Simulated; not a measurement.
# H_F in YF3 (Pnma), charge +1, part 2 of 2

Aim: the structure, spin and electronic states of H_F in YF3 (Pnma) with charge +1. The model is a cell of 64 host atoms with 1 F taken out and 1 H put in.

Plane-wave PAW DFT, PBEsol; relaxation and single points of a defect supercell at fixed charge in a uniform background.

So far: The starting structure; Geometry, PBEsol.

### Step 2. Geometry, PBEsol (continued)

Level of this step: plane-wave PAW DFT, PBEsol; relaxation of all atoms of a defect supercell at fixed charge in a uniform background.

The steps of the relaxation:

```csv
step,energy less that of the first step (eV),largest force component (eV/Å)
1,0.0000,2.7050
2,-1.5925,0.5922
3,-1.8199,0.3206
4,-1.8895,0.1536
5,-1.9055,0.0723
6,-1.9240,0.0825
7,-1.9385,0.0509
8,-1.9014,0.3402
9,-1.9425,0.0318
10,-1.9425,0.0299
11,-1.9427,0.0240
12,-1.9428,0.0024
```

Relaxation step 8 was tried and not accepted.

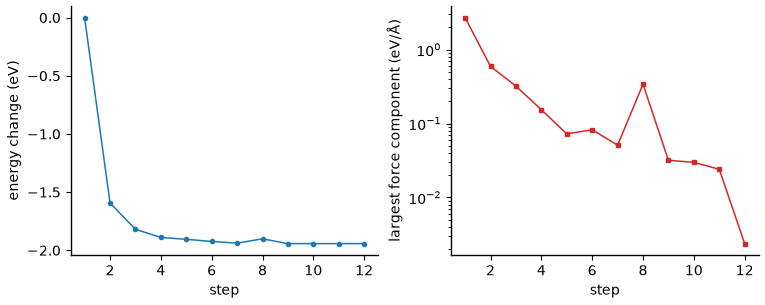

Energy and largest force along the relaxation.

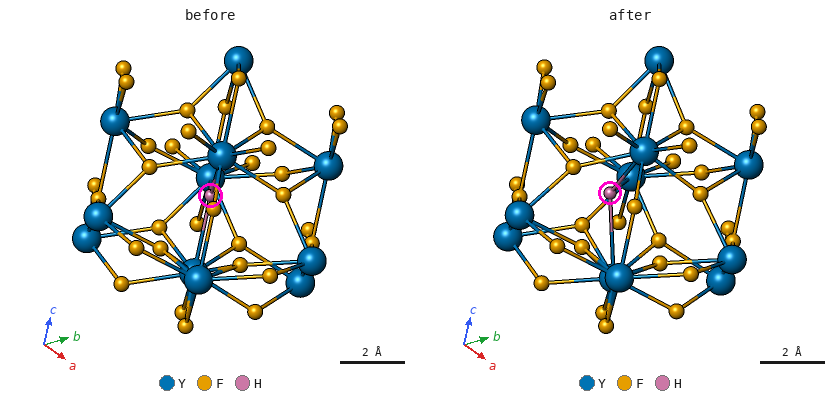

Before and after: the atoms that start within 5 Å of the centre. H51, which moves most, is ringed if it is among them.

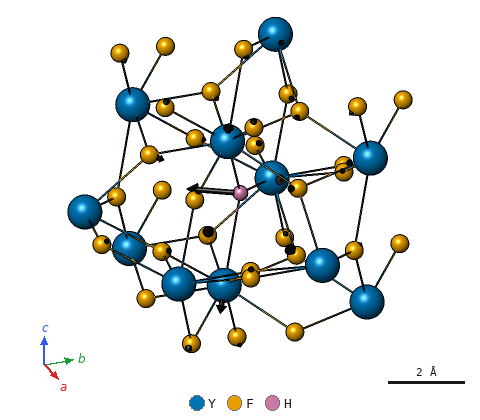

Displacements in the relaxation from the typed sites near the centre, exaggerated, the mean shift taken out; the longest in the cell stands for 0.67 Å.

The atoms that moved most (Å, from the sites as typed, ahead of the random displacement, the mean shift of all atoms taken out):

```csv
atom,dx,dy,dz,length
H51,0.134,-0.657,-0.029,0.671
F15,0.142,-0.047,0.163,0.221
Y5,0.106,0.018,-0.172,0.203
F31,0.124,0.059,0.133,0.191
Y37,0.046,0.025,0.166,0.174
Y1,-0.136,0.016,-0.082,0.159
F41,-0.025,0.108,-0.032,0.115
F58,-0.031,-0.090,-0.042,0.104
```

The largest force component ends at 0.0024 eV/Å, within the tolerance of 0.02 eV/Å. The energy fell by 1.94 eV, counted from the randomly displaced start.

Neighbours of H51 at the end:

```csv
atom,distance (Å)
F41,2.131
F31,2.163
F11,2.339
Y37,2.518
F61,2.583
F63,2.597
Y1,2.648
Y5,2.713
```

### Step 3. Single point on the relaxed structure

The relaxed structure is kept and the sampling changed to a 2×2×2 shifted mesh. This run also reports how far each state near the gap is spread, and the spin density at the nuclei.

The sampling is now a 2×2×2 shifted mesh.

Input file qp1_M1.point/input.yaml:

```yaml
crystal:
  checkpoint: "../qp1_M1.relax.run"
  host: checkpoint
total_charge: 1
basis:
  ecutwfc: 420
  xc_grid: 2
hamiltonian:
  xc: pbesol
kpoints:
  mp_grid: { grid: [2, 2, 2], shift: [0.5, 0.5, 0.5] }
magnetization:
  spin_polarized: true
  initial_magnetization: 1
  spin_locking: { lock_magnetization: hard }
scf:
  occupations: { method: fermi_dirac, width: 0.01 }
  max_iter: 100
output:
  forces: true
  eigenvalues: true
  charged_corrections:
    epsilon: [2.82, 2.74, 2.68]
    static_epsilon: [10.04, 9.91, 15.72]
    defect_position: [0.363448, 0.386552, 0.544726]
  eigenstates: { localisation: true }
  populations: true
  efg: {}
checkpoint:
  read: "../qp1_M1.relax.run"
  write: "../qp1_M1.point.run"
  compress: false
  write_wavefunctions: false
  write_every: 100000
```

On the command line:

```sh
$ dft run input.yaml --threads 4 --pin off --max-ram 7536MiB --backend cpu --events-out ev --progress --plain --runs-dir out
```

Numbers of over 12 decimals in the logs are rounded to 6 here.

Output:

```text
[...]
crystal.checkpoint: the structure is that of <dir>, a `relax` run, at its step 12: its result, under pbesol at a charge of 1 e; 64 atoms read, 0 with a starting moment; crystal.structure_sha256 for this input is
Y: output.efg is read without spin–orbit coupling, which moves field gradients at and beside such atoms by some per cent and up to a factor of two; PAW files take it under magnetization.noncollinear and magnetization.spin_orbit
[...]
Crystal: 64 atoms, lattice volume = 756.720 Å³
Basis set: ecut = 420 eV, 14795 PW (Γ), exchange–correlation on 128×128×120 points (8 copies of the dense FFT grid, shifted against one another)
Bands: 317, of which v1, the nominal top of the filled ones, is band 253 counted from 1 (252 counted from 0)
Symmetry: 1 space group operations
[...]
k-points: 4 of 8 (time reversal used)
[...]
Starting moments: Σ|m| = 1 μB on 64 of 64 sites; this step starts from the density that it was given
[...]
iter 1 solved again at ethr=3.75e-8 eV; its pass at ethr=3.10e-3 eV (dr2=1.89e-4 eV) is discarded
[...]
SCF iter   4: F=-98494.813336 eV  HF=-98494.813336 eV  |F-HF|=2.91e-11  |Δ(HF+E_count)|=   4.41e-9  Δρ=6.06e-7 (↑6.06e-7 ↓5.45e-7)  dr2=5.58e-9  dr2_m=1.11e-9  M=1.000 μB ∫|m|=1.031 μB  ethr=1.88e-11  ⟨swp⟩=3.0  Hψ=5719  notcnv=0
SCF 1 converged in 4 iterations: F = -98494.813336 eV  dr2 = 5.58e-9
[...]
SCF converged after 4 iterations
Magnetization: 1.0000 μB (253.0000 up, 252.0000 down)
Absolute magnetization: 1.0310 μB (∫|ρ↑−ρ↓|, with the PAW one-centre terms)
[...]
Per-site moments (μB) at R_I (Å): [(0.00404062, 0.918393), (7.904956245875117e-5, 0.937839), (0.000267882, 0.935624), [... 61 left out ...]
Free energy (F): -98494.813336 eV
[...]
Internal energy: -98494.813336 eV  (E = F + TS)
E sigma→0 (E₀):  -98494.813336 eV
Fermi energy:    7.553666 (↑ 9.603004, ↓ 7.189728) eV
[...]
--- Forces (eV/Å), atoms counted from 1 ---
  atom   1  Y     -0.00199563    -0.00119874    -0.00109993
  atom   2  Y     -0.00069516    -0.00031710     0.00078164
  [... 2 atoms left out ...]
  atom   5  Y      0.00020884    -0.00172639    -0.00184559
  [... 5 atoms left out ...]
  atom  11  F     -0.00040746     0.00042448    -0.00060793
  [... 3 atoms left out ...]
  atom  15  F      0.00039042    -0.00128886     0.00112794
  [... 12 atoms left out ...]
  atom  28  F     -0.00106232     0.00119108     0.00004684
  [... 2 atoms left out ...]
  atom  31  F     -0.00034825     0.00012316     0.00165070
  [... 5 atoms left out ...]
  atom  37  Y      0.00190435     0.00049973     0.00184500
  [... 3 atoms left out ...]
  atom  41  F     -0.00119898     0.00202275    -0.00006372
  [... 9 atoms left out ...]
  atom  51  H      0.00024838    -0.00137263    -0.00023222
  [... 6 atoms left out ...]
  atom  58  F     -0.00139106     0.00005653    -0.00025142
  [... 6 atoms left out ...]
  max |Σ_I F_I| component: 1.32e-5 eV/Å
--- PAW observables at the nuclei: V_zz in 10²¹ V/m², potentials from the cell's mean, atoms counted from 1 ---
  atom   1  Y  V_zz =    +9.419797   η = 0.1969   by run symmetry: allowed
            electrostatic potential = -5714.049330 V   contact ρ = 443145.038420 e/Å³   contact ρ_s (e/Å³): all electrons +0.143542, valence +0.144890
  [... 6 lines on atoms farther from the defect left out ...]
  atom   5  Y  V_zz =    +9.748716   η = 0.2579   by run symmetry: allowed
[...]
atom  11  F  V_zz =    -4.472923   η = 0.5173   by run symmetry: allowed
[...]
atom  15  F  V_zz =    -4.678729   η = 0.3355   by run symmetry: allowed
[...]
atom  28  F  V_zz =    -4.611900   η = 0.5352   by run symmetry: allowed
[...]
atom  31  F  V_zz =    -4.269958   η = 0.5654   by run symmetry: allowed
[...]
atom  37  Y  V_zz =    +9.238152   η = 0.1220   by run symmetry: allowed
[...]
atom  41  F  V_zz =    +3.886798   η = 0.7548   by run symmetry: allowed
[...]
atom  51  H  V_zz =    -0.147183   η = 0.9018   by run symmetry: allowed
[...]
atom  58  F  V_zz =    -4.423999   η = 0.9077   by run symmetry: allowed
[...]
F Makov-Payne    = n/a  (the rows are of the electrons' constant alone; dft place-levels tells what screens the charge)
[...]
--- Band table (eV; the first three rows and the last of 8) ---
[...]
[... further k-points left out ...]
--- Löwdin populations: 64 sites ---
  site symbol       q [e]    m [muB]
     0      Y      9.6240     0.0355
     1      Y      9.6070     0.0004
  [... 2 atoms left out ...]
     4      Y      9.6422     0.0166
  [... 5 atoms left out ...]
    10      F      7.4233     0.0227
  [... 3 atoms left out ...]
    14      F      7.4301     0.0089
  [... 12 atoms left out ...]
    27      F      7.4245     0.0049
  [... 2 atoms left out ...]
    30      F      7.4210     0.0503
  [... 5 atoms left out ...]
    36      Y      9.6504     0.0506
  [... 3 atoms left out ...]
    40      F      7.4164     0.0468
  [... 9 atoms left out ...]
    50      H      0.9223     0.7123
  [... 6 atoms left out ...]
    57      F      7.4242     0.0033
  [... 6 atoms left out ...]
  spilling = 0.002682 (of n_electrons = 505.000000)
```

Wall time 2.3 min (4 threads of Arm Neoverse V1, shared host); peak memory 4.7 GiB; 9 min of CPU time.

The column dr2 measures how far the density is from self-consistency, as an energy; F and HF (Harris–Foulkes) agree once it is small.

Under PBEsol at a 2×2×2 shifted mesh the largest force component on this structure is 0.00 eV/Å.

From eigenstates.tsv, first k-point; energies on the run's zero. The participation number counts the atoms that a state is spread over, of 64; bands count from 0.

```csv
spin,band,energy (eV),occupation,participation,largest share on,share
down,246,5.383,1.00,26.7,F14,0.11
down,247,5.405,1.00,25.8,F46,0.07
down,248,5.413,1.00,29.3,F53,0.06
down,249,5.438,1.00,28.6,F49,0.08
down,250,5.463,1.00,29.2,F53,0.08
down,251,5.489,1.00,16.5,F54,0.15
down,252,8.870,0.00,2.3,H51,0.65
down,253,13.120,0.00,5.2,Y5,0.41
down,254,13.354,0.00,11.8,Y1,0.19
down,255,13.521,0.00,26.1,Y3,0.11
down,256,13.586,0.00,25.4,Y33,0.10
up,247,5.401,1.00,26.5,F10,0.07
up,248,5.410,1.00,28.1,F64,0.07
up,249,5.434,1.00,29.5,F53,0.08
up,250,5.461,1.00,28.3,F53,0.08
up,251,5.485,1.00,15.4,F54,0.17
up,252,6.236,1.00,3.3,H51,0.52
up,253,12.971,0.00,6.0,Y5,0.36
up,254,13.193,0.00,9.6,Y1,0.23
up,255,13.411,0.00,14.7,Y37,0.20
up,256,13.542,0.00,25.2,Y3,0.10
up,257,13.592,0.00,20.2,Y4,0.16
```

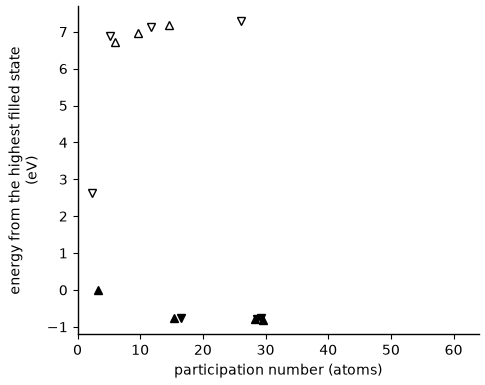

States next to the filling edge at the first k-point: energy against spread. Filled marks are occupied, open marks empty; triangles up and down are the spins.

Under PBEsol at the first k-point of a 2×2×2 shifted mesh, the highest filled state is spin up, spread over 3 of 64 atoms, and the lowest empty one, 2.63 eV above it, is spin down, spread over 2 of 64 atoms.

Löwdin populations of the atoms near the centre, and their excess over far atoms of the same element, which can also hold differences between inequivalent host sites (the log counts sites from 0):

```csv
atom,distance from the centre (Å),electrons,excess
H51,0.67,0.922,-
F15,2.37,7.430,0.008
F31,2.39,7.421,-0.002
Y1,2.44,9.624,0.014
Y37,2.45,9.650,0.040
F41,2.65,7.416,-0.006
F58,2.65,7.424,0.002
Y5,2.70,9.642,0.032
```

The largest moments in the atoms' spheres: H51 0.60, F31 0.05, F41 0.05, F11 0.02, F63 0.01, F15 0.01 μB.

Isotropic hyperfine couplings from the contact spin densities (Fermi contact term with core polarisation, no dipolar part), the largest:

```csv
atom,isotope,distance from the centre (Å),contact spin density (e/Å³),A (MHz)
H51,1H,0.67,1.87,1239.7
F31,19F,2.39,0.255,158.7
F41,19F,2.65,0.218,136.2
F11,19F,2.70,0.109,67.9
F63,19F,2.75,0.0418,26.1
F61,19F,2.91,0.0352,21.9
F15,19F,2.37,0.0339,21.2
F28,19F,2.71,0.0145,9.1
Y37,89Y,2.45,0.269,-8.8
F19,19F,4.32,0.00873,5.4
```

From the caveats of place-levels on the PBEsol run of this state at a 2×2×2 shifted mesh, each cut to its opening words:

- charge +1 (1 μB): its displacements don't fall off away from the defect: farther atoms stand 0.039 Å off the host's places
- charge +1 (1 μB): flagged: stability check not made

### Step 4. What came out

* charge: +1
* total moment: 1.00 μB, locked in the input
* energy gained in the first finished relaxation of this state as set up: 1.94 eV, from the randomly displaced start
* largest displacement from the ideal sites: 0.67 Å
* neighbours of H51: F 2.13, F 2.16, F 2.34, Y 2.52, F 2.58, F 2.60, Y 2.65 Å
* correction by place-levels, image charge and alignment (PBEsol): 0.06 eV
* move of H51 off its site: 0.67 Å
* highest filled state at the first k-point: spin up, spread over 3 of 64 atoms
* lowest empty state at the first k-point: 2.63 eV above it, spin down, spread over 2 of 64 atoms
* largest moment in an atom's sphere: 0.60 μB on H51
* largest contact hyperfine coupling: 1240 MHz (1H, H51)

**Reading.** At charge +1 the cell relaxes by 1.94 eV from its start (a figure that depends in part on that start) in its first finished relaxation; after the last one (PBEsol) atoms stand up to 0.67 Å from the ideal sites; at the first k-point the highest filled state is spread over 3 of 64 atoms and the lowest empty one lies 2.63 eV above it. place-levels (PBEsol) holds charge +1 at 1 μB, and puts (+1/0) at 2.04 eV above the valence top, with a gap of 7.89 eV. The energy fell by 1.943 eV from the randomly displaced start; against the sites as typed, H51 ends farthest off, by 0.67 Å, once the mean shift is taken out. H51 ends 0.67 Å from where it was put, so the defect's name tells the start alone. Against a neutral run at the same places, place-levels reads the difference in charge as narrow (0.83 Å where it is widest against the cell, wide from 1.51 Å); the carrier so read can be that of either run. Limits: the images are only 8.7 Å apart; PBEsol makes the gap too small and tends to spread out bound carriers.

[Logs are printed without paths, hosts, clocks, repeated set-up lines and the standing remarks that a program may print on its own settings, such as how far it seeks lower states.]

[Hosts, paths, dates, database ids (printed as entryN), source tags and the programs' standing remarks are cut or masked in the printed files.]

[A defect's name tells the site on which it was built; relaxed atoms can leave that site.]

[For some hosts the program warned that the k-mesh of the response run may be too coarse for force constants and the static dielectric constant; such warnings are not shown here.]
